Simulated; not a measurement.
**AlH+ (doublet): PBE, revPBE, r2SCAN over a scan of the distance Al1–H2, cc-pVQZ**

How well do these functionals follow the top wave-function level for AlH+ (doublet) over a scan of the distance Al1–H2?

The runs use an electronic-structure code, Gaussian basis; cc-pVQZ, all electrons in the functionals.

The runs, in order: PBE, revPBE, r2SCAN, at 1.279 Å; 1.424 Å; 1.619 Å; 1.757 Å; 1.970 Å; 2.253 Å; 2.623 Å; 3.063 Å; 3.493 Å; 4.348 Å; 5.588 Å.

27 further runs of the same task are left out: 4 for a known fault of the program, 17 that didn't finish, 6 set aside as unsound or not needed.

**1. What is computed**

The geometry derives from a PBE0/def2-TZVP stationary point (not a proven minimum). One bond is set to the value named and the two fragments are kept rigid.

2 atoms, charge 1, spin multiplicity 2.

Atoms are counted from 1 here; the program's logs count them from 0.

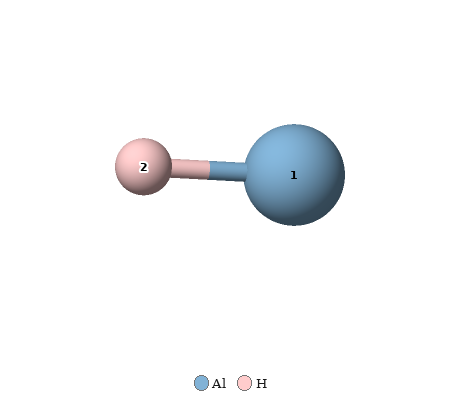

The structure; aluminium light blue, hydrogen pink; atoms are numbered from 1 in the order of the file.

Geometry (Å):

```csv
atom,x (Å),y (Å),z (Å)
Al1,0.0000,0.0000,0.0000
H2,0.0000,0.0000,1.6190
```

No dispersion term is added.

The geometry shown and the zero of energy belong to the point 1.619 Å. The yardstick, FCI, and other wave-function levels (R restricted, U unrestricted, valence and pair active spaces) come from earlier runs.

**2. PBE, 1.279 Å**

in.yaml

```yaml
crystal:
  periodic: [false, false, false]
  atoms:
    - {symbol: Al, position_ang: [0.000000, 0.000000, 0.000000]}
    - {symbol: H, position_ang: [0.000000, 0.000000, 1.279000]}
basis:
  gaussian: {orbitals: cc-pVQZ}
total_charge: 1
magnetization: {spin_polarized: true, initial_magnetization: 1}
hamiltonian: {xc: {name: PBE}}
output: {orbitals: {seedname: orbitals}}
```

Run with:

```
> dft run in.yaml --threads 1 --pin off --events-out ev --progress --plain --max-ram 2393MiB
```

The log of the run, shortened:

```text
Functional definition: PBE
  name "PBE"
  cite "Perdew, Burke & Ernzerhof, Phys. Rev. Lett. 77, 3865 (1996) doi:10.1103/PhysRevLett.77.3865"
  parent pbe
[...]
355 factors; their error is unknown
[...]
a density is far from that of the atoms, so the factors are made again for it
528 factors; integrals over basis functions are off by at most 7.5e-4 eV
[...]
mean field -6598.90843978 eV, -242.5054122611 hartree, gradient 4.0e-6 eV, S^2 0.751761; 0 other end points of the search recorded, 0 dependent functions left out
reference -6598.90847762 eV, -242.5054136518 hartree; 7, 6 occupied and 82, 83 virtual orbitals, 528 factors
Total energy: -6598.90847762 eV, -242.5054136518 hartree
```

Wall time 1.6 s (1 thread of Arm Neoverse V2, shared host).

From the report: ⟨S²⟩ of the determinant 0.752 (pure doublet: 0.75).

**3. PBE, 1.424 Å**

Changes to in.yaml since step 2:

```diff
@@ -4,3 +4,3 @@
     - {symbol: Al, position_ang: [0.000000, 0.000000, 0.000000]}
-    - {symbol: H, position_ang: [0.000000, 0.000000, 1.279000]}
+    - {symbol: H, position_ang: [0.000000, 0.000000, 1.424000]}
 basis:
```

The command is unchanged.

The log of the run, shortened:

```text
Functional definition: PBE
  name "PBE"
  cite "Perdew, Burke & Ernzerhof, Phys. Rev. Lett. 77, 3865 (1996) doi:10.1103/PhysRevLett.77.3865"
  parent pbe
[...]
355 factors; their error is unknown
[...]
a density is far from that of the atoms, so the factors are made again for it
528 factors; integrals over basis functions are off by at most 1.1e-3 eV
[...]
mean field -6599.69051101 eV, -242.5341528486 hartree, gradient 2.4e-5 eV, S^2 0.752770; 0 other end points of the search recorded, 0 dependent functions left out
reference -6599.69054886 eV, -242.5341542398 hartree; 7, 6 occupied and 82, 83 virtual orbitals, 528 factors
Total energy: -6599.69054886 eV, -242.5341542398 hartree
```

Wall time 1.5 s (1 thread of Arm Neoverse V2, shared host).

From the report: ⟨S²⟩ of the determinant 0.753 (pure doublet: 0.75).

**4. PBE, 1.619 Å**

Changes to in.yaml since step 3:

```diff
@@ -4,3 +4,3 @@
     - {symbol: Al, position_ang: [0.000000, 0.000000, 0.000000]}
-    - {symbol: H, position_ang: [0.000000, 0.000000, 1.424000]}
+    - {symbol: H, position_ang: [0.000000, 0.000000, 1.619000]}
 basis:
```

Launched as before.

The log of the run, shortened:

```text
Functional definition: PBE
  name "PBE"
  cite "Perdew, Burke & Ernzerhof, Phys. Rev. Lett. 77, 3865 (1996) doi:10.1103/PhysRevLett.77.3865"
  parent pbe
[...]
355 factors; their error is unknown
[...]
a density is far from that of the atoms, so the factors are made again for it
524 factors; integrals over basis functions are off by at most 1.2e-3 eV
[...]
mean field -6599.97960308 eV, -242.5447767864 hartree, gradient 1.2e-5 eV, S^2 0.755503; 0 other end points of the search recorded, 0 dependent functions left out
reference -6599.97964085 eV, -242.5447781744 hartree; 7, 6 occupied and 82, 83 virtual orbitals, 524 factors
Total energy: -6599.97964085 eV, -242.5447781744 hartree
```

Run time: 1.5 s. Hardware: 1 thread of Arm Neoverse V2, shared host.

From the report: ⟨S²⟩ of the determinant 0.756 (pure doublet: 0.75).

**5. PBE, 1.757 Å**

Changes to in.yaml since step 4:

```diff
@@ -4,3 +4,3 @@
     - {symbol: Al, position_ang: [0.000000, 0.000000, 0.000000]}
-    - {symbol: H, position_ang: [0.000000, 0.000000, 1.619000]}
+    - {symbol: H, position_ang: [0.000000, 0.000000, 1.757000]}
 basis:
```

Launched as before.

The log of the run, shortened:

```text
Functional definition: PBE
  name "PBE"
  cite "Perdew, Burke & Ernzerhof, Phys. Rev. Lett. 77, 3865 (1996) doi:10.1103/PhysRevLett.77.3865"
  parent pbe
[...]
355 factors; their error is unknown
[...]
a density is far from that of the atoms, so the factors are made again for it
522 factors; integrals over basis functions are off by at most 1.3e-3 eV
[...]
mean field -6599.92499000 eV, -242.5427697925 hartree, gradient 1.7e-5 eV, S^2 0.758782; 0 other end points of the search recorded, 0 dependent functions left out
reference -6599.92502766 eV, -242.5427711766 hartree; 7, 6 occupied and 82, 83 virtual orbitals, 522 factors
Total energy: -6599.92502766 eV, -242.5427711766 hartree
```

Run time: 1.5 s. Hardware: 1 thread of Arm Neoverse V2, shared host.

From the report: ⟨S²⟩ of the determinant 0.759 (pure doublet: 0.75).

From 1.619 Å: +1.3 kcal/mol.

**6. PBE, 1.970 Å**

Changes to in.yaml since step 5:

```diff
@@ -4,3 +4,3 @@
     - {symbol: Al, position_ang: [0.000000, 0.000000, 0.000000]}
-    - {symbol: H, position_ang: [0.000000, 0.000000, 1.757000]}
+    - {symbol: H, position_ang: [0.000000, 0.000000, 1.970000]}
 basis:
```

Launched as before.

The log of the run, shortened:

```text
Functional definition: PBE
  name "PBE"
  cite "Perdew, Burke & Ernzerhof, Phys. Rev. Lett. 77, 3865 (1996) doi:10.1103/PhysRevLett.77.3865"
  parent pbe
[...]
355 factors; their error is unknown
[...]
a density is far from that of the atoms, so the factors are made again for it
519 factors; integrals over basis functions are off by at most 1.2e-3 eV
[...]
mean field -6599.70023972 eV, -242.5345103721 hartree, gradient 2.6e-5 eV, S^2 0.765078; 0 other end points of the search recorded, 0 dependent functions left out
reference -6599.70027717 eV, -242.5345117486 hartree; 7, 6 occupied and 82, 83 virtual orbitals, 519 factors
Total energy: -6599.70027717 eV, -242.5345117486 hartree
```

It took 1.5 s on 1 thread of Arm Neoverse V2, shared host.

From the report: ⟨S²⟩ of the determinant 0.765 (pure doublet: 0.75).

From 1.619 Å: +6.4 kcal/mol.

**7. PBE, 2.253 Å**

Changes to in.yaml since step 6:

```diff
@@ -4,3 +4,3 @@
     - {symbol: Al, position_ang: [0.000000, 0.000000, 0.000000]}
-    - {symbol: H, position_ang: [0.000000, 0.000000, 1.970000]}
+    - {symbol: H, position_ang: [0.000000, 0.000000, 2.253000]}
 basis:
```

Same command.

The log of the run, shortened:

```text
Functional definition: PBE
  name "PBE"
  cite "Perdew, Burke & Ernzerhof, Phys. Rev. Lett. 77, 3865 (1996) doi:10.1103/PhysRevLett.77.3865"
  parent pbe
[...]
355 factors; their error is unknown
[...]
a density is far from that of the atoms, so the factors are made again for it
521 factors; integrals over basis functions are off by at most 1.1e-3 eV
[...]
mean field -6599.42886403 eV, -242.5245374997 hartree, gradient 1.6e-5 eV, S^2 0.766497; 0 other end points of the search recorded, 0 dependent functions left out
reference -6599.42890143 eV, -242.5245388741 hartree; 7, 6 occupied and 82, 83 virtual orbitals, 521 factors
Total energy: -6599.42890143 eV, -242.5245388741 hartree
```

Wall time 1.4 s (1 thread of Arm Neoverse V2, shared host).

From the report: ⟨S²⟩ of the determinant 0.766 (pure doublet: 0.75).

From 1.619 Å: +12.7 kcal/mol.

**8. PBE, 2.623 Å**

Changes to in.yaml since step 7:

```diff
@@ -4,3 +4,3 @@
     - {symbol: Al, position_ang: [0.000000, 0.000000, 0.000000]}
-    - {symbol: H, position_ang: [0.000000, 0.000000, 2.253000]}
+    - {symbol: H, position_ang: [0.000000, 0.000000, 2.623000]}
 basis:
```

Launched as before.

The log of the run, shortened:

```text
Functional definition: PBE
  name "PBE"
  cite "Perdew, Burke & Ernzerhof, Phys. Rev. Lett. 77, 3865 (1996) doi:10.1103/PhysRevLett.77.3865"
  parent pbe
[...]
355 factors; their error is unknown
[...]
a density is far from that of the atoms, so the factors are made again for it
518 factors; integrals over basis functions are off by at most 7.4e-4 eV
mean field -6599.25952284 eV, -242.5183143257 hartree, gradient 1.5e-5 eV, S^2 0.756327; 0 other end points of the search recorded, 0 dependent functions left out
reference -6599.25956092 eV, -242.5183157249 hartree; 7, 6 occupied and 82, 83 virtual orbitals, 518 factors
Total energy: -6599.25956092 eV, -242.5183157249 hartree
```

It took 1.5 s on 1 thread of Arm Neoverse V2, shared host.

From the report: ⟨S²⟩ of the determinant 0.756 (pure doublet: 0.75).

From 1.619 Å: +16.6 kcal/mol.

**9. PBE, 3.063 Å**

Changes to in.yaml since step 8:

```diff
@@ -4,3 +4,3 @@
     - {symbol: Al, position_ang: [0.000000, 0.000000, 0.000000]}
-    - {symbol: H, position_ang: [0.000000, 0.000000, 2.623000]}
+    - {symbol: H, position_ang: [0.000000, 0.000000, 3.063000]}
 basis:
```

Same command.

The log of the run, shortened:

```text
Functional definition: PBE
  name "PBE"
  cite "Perdew, Burke & Ernzerhof, Phys. Rev. Lett. 77, 3865 (1996) doi:10.1103/PhysRevLett.77.3865"
  parent pbe
[...]
355 factors; their error is unknown
[...]
a density is far from that of the atoms, so the factors are made again for it
513 factors; integrals over basis functions are off by at most 8.2e-4 eV
[...]
mean field -6599.16859511 eV, -242.5149727930 hartree, gradient 1.6e-5 eV, S^2 0.751043; 0 other end points of the search recorded, 0 dependent functions left out
reference -6599.16863509 eV, -242.5149742623 hartree; 7, 6 occupied and 82, 83 virtual orbitals, 513 factors
Total energy: -6599.16863509 eV, -242.5149742623 hartree
```

Wall time 1.4 s (1 thread of Arm Neoverse V2, shared host).

From the report: ⟨S²⟩ of the determinant 0.751 (pure doublet: 0.75).

From 1.619 Å: +18.7 kcal/mol.

**10. PBE, 3.493 Å**

Changes to in.yaml since step 9:

```diff
@@ -4,3 +4,3 @@
     - {symbol: Al, position_ang: [0.000000, 0.000000, 0.000000]}
-    - {symbol: H, position_ang: [0.000000, 0.000000, 3.063000]}
+    - {symbol: H, position_ang: [0.000000, 0.000000, 3.493000]}
 basis:
```

Launched as before.

The log of the run, shortened:

```text
Functional definition: PBE
  name "PBE"
  cite "Perdew, Burke & Ernzerhof, Phys. Rev. Lett. 77, 3865 (1996) doi:10.1103/PhysRevLett.77.3865"
  parent pbe
[...]
355 factors; their error is unknown
[...]
a density is far from that of the atoms, so the factors are made again for it
513 factors; integrals over basis functions are off by at most 9.9e-4 eV
[...]
mean field -6599.11346503 eV, -242.5129468001 hartree, gradient 2.1e-5 eV, S^2 0.750143; 0 other end points of the search recorded, 0 dependent functions left out
reference -6599.11350749 eV, -242.5129483606 hartree; 7, 6 occupied and 82, 83 virtual orbitals, 513 factors
Total energy: -6599.11350749 eV, -242.5129483606 hartree
```

Wall time 1.5 s (1 thread of Arm Neoverse V2, shared host).

From the report: ⟨S²⟩ of the determinant 0.750 (pure doublet: 0.75).

From 1.619 Å: +20.0 kcal/mol.

**11. PBE, 4.348 Å**

Changes to in.yaml since step 10:

```diff
@@ -4,3 +4,3 @@
     - {symbol: Al, position_ang: [0.000000, 0.000000, 0.000000]}
-    - {symbol: H, position_ang: [0.000000, 0.000000, 3.493000]}
+    - {symbol: H, position_ang: [0.000000, 0.000000, 4.348000]}
 basis:
```

The command is unchanged.

The log of the run, shortened:

```text
Functional definition: PBE
  name "PBE"
  cite "Perdew, Burke & Ernzerhof, Phys. Rev. Lett. 77, 3865 (1996) doi:10.1103/PhysRevLett.77.3865"
  parent pbe
[...]
355 factors; their error is unknown
[...]
a density is far from that of the atoms, so the factors are made again for it
513 factors; integrals over basis functions are off by at most 6.7e-4 eV
[...]
mean field -6599.05906952 eV, -242.5109478021 hartree, gradient 9.2e-6 eV, S^2 0.750004; 0 other end points of the search recorded, 0 dependent functions left out
reference -6599.05911623 eV, -242.5109495184 hartree; 7, 6 occupied and 82, 83 virtual orbitals, 513 factors
Total energy: -6599.05911623 eV, -242.5109495184 hartree
```

Wall time 1.6 s (1 thread of Arm Neoverse V2, shared host).

From the report: ⟨S²⟩ of the determinant 0.750 (pure doublet: 0.75).

From 1.619 Å: +21.2 kcal/mol.

**12. PBE, 5.588 Å**

Changes to in.yaml since step 11:

```diff
@@ -4,3 +4,3 @@
     - {symbol: Al, position_ang: [0.000000, 0.000000, 0.000000]}
-    - {symbol: H, position_ang: [0.000000, 0.000000, 4.348000]}
+    - {symbol: H, position_ang: [0.000000, 0.000000, 5.588000]}
 basis:
```

Same command.

The log of the run, shortened:

```text
Functional definition: PBE
  name "PBE"
  cite "Perdew, Burke & Ernzerhof, Phys. Rev. Lett. 77, 3865 (1996) doi:10.1103/PhysRevLett.77.3865"
  parent pbe
[...]
355 factors; their error is unknown
[...]
a density is far from that of the atoms, so the factors are made again for it
513 factors; integrals over basis functions are off by at most 1.1e-3 eV
mean field -6599.03593460 eV, -242.5100976092 hartree, gradient 2.2e-5 eV, S^2 0.750000; 0 other end points of the search recorded, 0 dependent functions left out
reference -6599.03598508 eV, -242.5100994646 hartree; 7, 6 occupied and 82, 83 virtual orbitals, 513 factors
Total energy: -6599.03598508 eV, -242.5100994646 hartree
```

Wall time 1.4 s (1 thread of Arm Neoverse V2, shared host).

From the report: ⟨S²⟩ of the determinant 0.750 (pure doublet: 0.75).

From 1.619 Å: +21.8 kcal/mol.

**13. revPBE, 1.279 Å**

in.yaml

```yaml
crystal:
  periodic: [false, false, false]
  atoms:
    - {symbol: Al, position_ang: [0.000000, 0.000000, 0.000000]}
    - {symbol: H, position_ang: [0.000000, 0.000000, 1.279000]}
basis:
  gaussian: {orbitals: cc-pVQZ}
total_charge: 1
magnetization: {spin_polarized: true, initial_magnetization: 1}
hamiltonian: {xc: {name: revPBE}}
```

Launched as before.

The log of the run, shortened:

```text
Functional definition: revPBE
  name "revPBE"
  cite "Zhang & Yang, Phys. Rev. Lett. 80, 890 (1998) doi:10.1103/PhysRevLett.80.890"
  cite "Perdew, Burke & Ernzerhof, Phys. Rev. Lett. 77, 3865 (1996) doi:10.1103/PhysRevLett.77.3865"
[...]
355 factors; their error is unknown
[...]
a density is far from that of the atoms, so the factors are made again for it
528 factors; integrals over basis functions are off by at most 7.5e-4 eV
[...]
mean field -6601.38797240 eV, -242.5965334042 hartree, gradient 5.6e-6 eV, S^2 0.751862; 0 other end points of the search recorded, 0 dependent functions left out
reference -6601.38801959 eV, -242.5965351386 hartree; 7, 6 occupied and 82, 83 virtual orbitals, 528 factors
Total energy: -6601.38801959 eV, -242.5965351386 hartree
```

It took 1.6 s on 1 thread of Arm Neoverse V2, shared host.

From the report: ⟨S²⟩ of the determinant 0.752 (pure doublet: 0.75).

(Continued in part 2 of 3.)
